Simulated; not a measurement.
**C₃H₄S: one molecule under many settings**

How do the results and run time of C₃H₄S respond when the settings are drawn wide?

Program: an electronic-structure code, Gaussian basis. Level of theory: the settings change from run to run. These are calculated values, not measurements.

## 1. The relaxed structure

An earlier PBE0-D4 in a triple-zeta def2 set relaxation fixed the geometry.

SMILES `CC1=CS1`, 8 atoms, charge 0, spin multiplicity 1.

Atoms are counted from 1 here; the program's logs count them from 0.

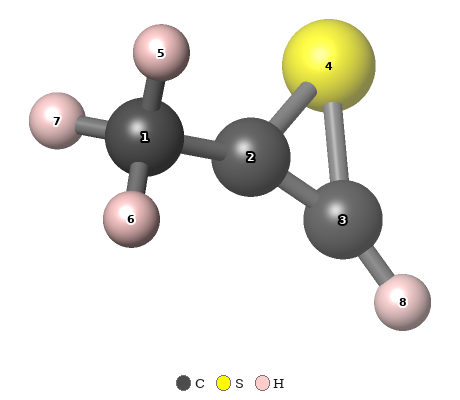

The structure; carbon dark grey, sulfur yellow, hydrogen pink; atoms are numbered from 1 in the order of the file.

## 2. PBE/6-31G

This run has charge +1, multiplicity 2, atoms shaken by 0.03 Å.

The input, in.yaml:

```yaml
crystal:
  periodic: [false, false, false]
  atoms:
    - {symbol: C, position_ang: [-0.066591, 1.081472, -0.185364]}
    - {symbol: C, position_ang: [0.139559, -0.329651, -0.018342]}
    - {symbol: C, position_ang: [-0.153347, -1.523579, 0.366992]}
    - {symbol: S, position_ang: [1.659210, -1.431422, -0.125970]}
    - {symbol: H, position_ang: [0.507624, 1.713137, 0.451062]}
    - {symbol: H, position_ang: [-1.163884, 1.301816, -0.011350]}
    - {symbol: H, position_ang: [0.067315, 1.305030, -1.315792]}
    - {symbol: H, position_ang: [-0.832266, -2.251246, 0.684201]}
basis:
  gaussian: {orbitals: 6-31G}
total_charge: 1
magnetization: {spin_polarized: true, initial_magnetization: 1}
hamiltonian: {xc: {name: PBE}}
```

On the command line:

```bash
$ dft run in.yaml --threads 2 --pin off --events-out ev --progress --plain --max-ram 4352MiB
```

Output:

```text
Functional definition: PBE
  name "PBE"
  cite "Perdew, Burke & Ernzerhof, Phys. Rev. Lett. 77, 3865 (1996) doi:10.1103/PhysRevLett.77.3865"
  parent pbe
  parameter kappa = 0.804
  parameter beta = 0.06672455060314922
  exchange = pbe_x(kappa = kappa, mu = beta*pi^2/3)
  correlation = pbe_c(beta = beta)
649 factors; integrals over basis functions are off by at most 2.2e-4 eV
mean field evaluation 1: about -13974.9289 eV, gradient 5.3e1 eV
mean field evaluation 2: about -13935.9881 eV, gradient 8.5e1 eV
mean field evaluation 4: about -13989.7337 eV, gradient 1.0e1 eV
mean field evaluation 8: about -13990.3477 eV, gradient 3.2e-1 eV
mean field evaluation 16: about -13990.3319 eV, gradient 4.0e-5 eV
mean field -13990.33192096 eV, -514.1352151076 hartree, gradient 4.0e-5 eV, S^2 0.751432; 0 other end points of the search recorded, 0 dependent functions left out
reference -13990.33194689 eV, -514.1352160606 hartree; 19, 18 occupied and 29, 30 virtual orbitals, 649 factors
Total energy: -13990.33194689 eV, -514.1352160606 hartree
```

Run time: 0.85 s. Hardware: 2 threads of Arm Neoverse V2, shared host.

⟨S²⟩ 0.751.

## 3. PBEsol/6-31G

Options: charge -1, multiplicity 2, atoms shaken by 0.08 Å, a point charge of -1.00 e beside it.

The input, in.yaml:

```yaml
crystal:
  periodic: [false, false, false]
  atoms:
    - {symbol: C, position_ang: [-0.050099, 1.147758, -0.293891]}
    - {symbol: C, position_ang: [0.101254, -0.453897, 0.028472]}
    - {symbol: C, position_ang: [-0.107432, -1.322560, 0.331683]}
    - {symbol: S, position_ang: [1.500897, -1.488124, -0.070496]}
    - {symbol: H, position_ang: [0.587766, 1.789596, 0.450294]}
    - {symbol: H, position_ang: [-1.058400, 1.407199, 0.086763]}
    - {symbol: H, position_ang: [0.137444, 1.221130, -1.289039]}
    - {symbol: H, position_ang: [-0.939645, -2.315516, 0.805426]}
basis:
  gaussian: {orbitals: 6-31G, point_charges: [{charge: -1.00, position_ang: [5.915, 0.287, -0.282]}]}
total_charge: -1
magnetization: {spin_polarized: true, initial_magnetization: 1}
hamiltonian: {xc: {name: PBEsol}}
```

The command is unchanged.

Output:

```text
Functional definition: PBEsol
  name "PBEsol"
  cite "Perdew et al., Phys. Rev. Lett. 100, 136406 (2008) doi:10.1103/PhysRevLett.100.136406"
  cite "Perdew, Burke & Ernzerhof, Phys. Rev. Lett. 77, 3865 (1996) doi:10.1103/PhysRevLett.77.3865"
  parent pbesol
  exchange = pbesol_x
  correlation = pbesol_c
648 factors; integrals over basis functions are off by at most 1.9e-4 eV
mean field evaluation 1: about -13945.5615 eV, gradient 2.9e1 eV
mean field evaluation 2: about -13933.7694 eV, gradient 4.9e1 eV
mean field evaluation 4: about -13950.3234 eV, gradient 4.1e0 eV
mean field evaluation 8: about -13950.3983 eV, gradient 1.6e-1 eV
mean field evaluation 16: about -13950.3985 eV, gradient 1.6e-5 eV
mean field -13950.39854864 eV, -512.6676907428 hartree, gradient 1.6e-5 eV, S^2 0.751716; 3 other end points of the search recorded, 0 dependent functions left out
reference -13950.39857485 eV, -512.6676917059 hartree; 20, 19 occupied and 28, 29 virtual orbitals, 648 factors
Total energy: -13950.39857485 eV, -512.6676917059 hartree
```

It took 1.3 s on 2 threads of Arm Neoverse V2, shared host.

⟨S²⟩ 0.752.

## 4. B3LYP5/6-31G

Options: atoms shaken by 0.03 Å, a grid of angular degree 11, relativity set to scalar, the search for lower states set to light.

The input, in.yaml:

```yaml
crystal:
  periodic: [false, false, false]
  atoms:
    - {symbol: C, position_ang: [-0.108100, 1.074703, -0.255896]}
    - {symbol: C, position_ang: [0.126857, -0.286535, 0.020051]}
    - {symbol: C, position_ang: [-0.151503, -1.485834, 0.339072]}
    - {symbol: S, position_ang: [1.603934, -1.422424, -0.133805]}
    - {symbol: H, position_ang: [0.541538, 1.720251, 0.405482]}
    - {symbol: H, position_ang: [-1.122805, 1.346668, 0.021085]}
    - {symbol: H, position_ang: [0.077919, 1.364823, -1.313506]}
    - {symbol: H, position_ang: [-0.862156, -2.234692, 0.699311]}
basis:
  gaussian: {orbitals: 6-31G, final_grid: {core_spheres: 5, valence_spheres: 4, degree: 11}}
hamiltonian: {xc: {name: B3LYP5}, pseudopotentials: {relativity: scalar}}
scf: {lower_state_search: light}
```

Launched as before.

Output:

```text
Functional definition: B3LYP5
  name "B3LYP5"
  cite "Stephens, Devlin, Chabalowski & Frisch, J. Phys. Chem. 98, 11623 (1994) doi:10.1021/j100096a001"
  cite "Becke, Phys. Rev. A 38, 3098 (1988) doi:10.1103/PhysRevA.38.3098"
  cite "Lee, Yang & Parr, Phys. Rev. B 37, 785 (1988) doi:10.1103/PhysRevB.37.785"
  cite "Vosko, Wilk & Nusair, Can. J. Phys. 58, 1200 (1980) doi:10.1139/p80-159"
  parameter a0 = 0.2
  parameter ax = 0.72
  parameter ac = 0.81
  exchange = (1 - a0 - ax)*slater_x + ax*b88_x + a0*exact_x
  correlation = (1 - ac)*vwn5_c + ac*lyp_c
649 factors; integrals over basis functions are off by at most 2.3e-4 eV
mean field evaluation 1: about -14027.0736 eV, gradient 3.7e1 eV
mean field evaluation 2: about -14025.8549 eV, gradient 4.1e1 eV
mean field evaluation 4: about -14030.5567 eV, gradient 2.0e0 eV
mean field evaluation 8: about -14030.7144 eV, gradient 1.4e-1 eV
mean field -14030.71443115 eV, -515.6192449848 hartree, gradient 8.5e-5 eV, S^2 0.000000; 0 other end points of the search recorded, 0 dependent functions left out
reference -14030.71469493 eV, -515.6192546787 hartree; 19, 19 occupied and 29, 29 virtual orbitals, 649 factors
Total energy: -14030.71469493 eV, -515.6192546787 hartree
Relativity: scalar
```

Wall time 0.35 s (2 threads of Arm Neoverse V2, shared host).

## 5. HF/6-31G*

Set apart from the defaults: multiplicity 3, a point charge of -1.00 e beside it.

The input, in.yaml:

```yaml
crystal:
  periodic: [false, false, false]
  atoms:
    - {symbol: C, position_ang: [-0.122606, 1.091582, -0.201905]}
    - {symbol: C, position_ang: [0.149681, -0.323013, 0.021374]}
    - {symbol: C, position_ang: [-0.149818, -1.515177, 0.356848]}
    - {symbol: S, position_ang: [1.609194, -1.438330, -0.149385]}
    - {symbol: H, position_ang: [0.538683, 1.702781, 0.418497]}
    - {symbol: H, position_ang: [-1.161104, 1.328678, 0.037294]}
    - {symbol: H, position_ang: [0.075043, 1.350862, -1.245686]}
    - {symbol: H, position_ang: [-0.846772, -2.254383, 0.707263]}
basis:
  gaussian: {orbitals: "6-31G*", point_charges: [{charge: -1.00, position_ang: [5.984, -0.732, 0.603]}]}
magnetization: {spin_polarized: true, initial_magnetization: 2}
hamiltonian: {xc: {name: HF}}
output: {forces: true}
```

The command is unchanged.

Output:

```text
Functional definition: HF
  name "HF"
  cite "Fock, Z. Phys. 61, 126 (1930) doi:10.1007/BF01340294"
  parent pbe
  exchange = exact_x
  correlation = 0
729 factors; integrals over basis functions are off by at most 7.4e-4 eV
mean field evaluation 1: about -13963.6794 eV, gradient 1.9e1 eV
mean field evaluation 2: about -13963.7583 eV, gradient 1.9e1 eV
mean field evaluation 4: about -13965.9663 eV, gradient 3.3e0 eV
mean field evaluation 8: about -13966.0728 eV, gradient 3.2e-1 eV
mean field evaluation 16: about -13966.0826 eV, gradient 1.8e-5 eV
mean field evaluation 32: about -13966.0434 eV, gradient 5.1e-1 eV
mean field evaluation 64: about -13965.5332 eV, gradient 2.4e-1 eV
mean field evaluation 96: about -13965.4382 eV, gradient 1.1e0 eV
mean field evaluation 128: about -13965.1658 eV, gradient 4.7e0 eV
mean field -13966.08257999 eV, -513.2440682638 hartree, gradient 1.8e-5 eV, S^2 2.034034; 2 other end points of the search recorded, 0 dependent functions left out
the calculation of the forces begins
reference -13966.08257999 eV, -513.2440682638 hartree; 20, 18 occupied and 52, 54 virtual orbitals, 729 factors
Total energy: -13966.08257999 eV, -513.2440682638 hartree
Atom 0 at    -0.122606     1.091582    -0.201905 Å, force     0.544611     0.553045    -0.231095 eV/Å
Atom 1 at     0.149681    -0.323013     0.021374 Å, force     3.561195     7.442868    -2.586325 eV/Å
Atom 2 at    -0.149818    -1.515177     0.356848 Å, force    -0.964271    -9.486907     2.212483 eV/Å
Atom 3 at     1.609194    -1.438330    -0.149385 Å, force    -3.444607     0.958995     0.840117 eV/Å
Atom 4 at     0.538683     1.702781     0.418497 Å, force    -0.285783     0.184283    -0.144529 eV/Å
Atom 5 at    -1.161104     1.328678     0.037294 Å, force     0.228315    -0.119280    -0.042860 eV/Å
Atom 6 at     0.075043     1.350862    -1.245686 Å, force    -0.204630     0.278154     0.161692 eV/Å
Atom 7 at    -0.846772    -2.254383     0.707263 Å, force     0.594853     0.193057    -0.189015 eV/Å
Dipole moment:     0.031585     0.095438     0.022727 e Å
```

It took 1.6 s on 2 threads of Arm Neoverse V2, shared host.

Largest force 9.789 eV/Å, dipole 0.50 D, ⟨S²⟩ 2.034.

## 6. B3LYP5/def2-TZVPP

in.yaml, as its differences from that of step 5:

```diff
@@ -12,5 +12,4 @@
 basis:
-  gaussian: {orbitals: "6-31G*", point_charges: [{charge: -1.00, position_ang: [5.984, -0.732, 0.603]}]}
-magnetization: {spin_polarized: true, initial_magnetization: 2}
-hamiltonian: {xc: {name: HF}}
+  gaussian: {orbitals: def2-TZVPP}
+hamiltonian: {xc: {name: B3LYP5}}
 output: {forces: true}
```

Same command.

Output:

```text
Functional definition: B3LYP5
  name "B3LYP5"
  cite "Stephens, Devlin, Chabalowski & Frisch, J. Phys. Chem. 98, 11623 (1994) doi:10.1021/j100096a001"
  cite "Becke, Phys. Rev. A 38, 3098 (1988) doi:10.1103/PhysRevA.38.3098"
  cite "Lee, Yang & Parr, Phys. Rev. B 37, 785 (1988) doi:10.1103/PhysRevB.37.785"
  cite "Vosko, Wilk & Nusair, Can. J. Phys. 58, 1200 (1980) doi:10.1139/p80-159"
  parameter a0 = 0.2
  parameter ax = 0.72
  parameter ac = 0.81
  exchange = (1 - a0 - ax)*slater_x + ax*b88_x + a0*exact_x
  correlation = (1 - ac)*vwn5_c + ac*lyp_c
1072 factors; their error is unknown
mean field evaluation 1: about -13998.7235 eV, gradient 6.1e1 eV
mean field evaluation 2: about -13987.8543 eV, gradient 8.6e1 eV
mean field evaluation 4: about -14007.2664 eV, gradient 6.5e0 eV
mean field evaluation 8: about -14007.3578 eV, gradient 4.7e-1 eV
mean field evaluation 16: about -14007.3581 eV, gradient 2.8e-5 eV
mean field -14007.35810937 eV, -514.7609159910 hartree, gradient 2.8e-5 eV, S^2 0.000000; 0 other end points of the search recorded, 0 dependent functions left out
the calculation of the forces begins
reference -14007.35835528 eV, -514.7609250279 hartree; 19, 19 occupied and 172, 172 virtual orbitals, 1072 factors
Total energy: -14007.35835528 eV, -514.7609250279 hartree
Atom 0 at    -0.122606     1.091582    -0.201905 Å, force    -0.047353     0.178862    -0.024542 eV/Å
Atom 1 at     0.149681    -0.323013     0.021374 Å, force    -0.217783    -0.091663     0.079931 eV/Å
Atom 2 at    -0.149818    -1.515177     0.356848 Å, force    -0.312824     0.006005     0.085910 eV/Å
Atom 3 at     1.609194    -1.438330    -0.149385 Å, force     0.565390    -0.194202    -0.116426 eV/Å
Atom 4 at     0.538683     1.702781     0.418497 Å, force    -0.029124     0.006893    -0.024756 eV/Å
Atom 5 at    -1.161104     1.328678     0.037294 Å, force     0.027696     0.019370    -0.011870 eV/Å
Atom 6 at     0.075043     1.350862    -1.245686 Å, force    -0.013577     0.018712     0.031272 eV/Å
Atom 7 at    -0.846772    -2.254383     0.707263 Å, force     0.027574     0.056024    -0.019520 eV/Å
Dipole moment:    -0.482435     0.311913     0.068428 e Å
```

It took 3 s on 2 threads of Arm Neoverse V2, shared host.

Largest force 0.609 eV/Å, dipole 2.78 D.

[end of part 1 of 2]
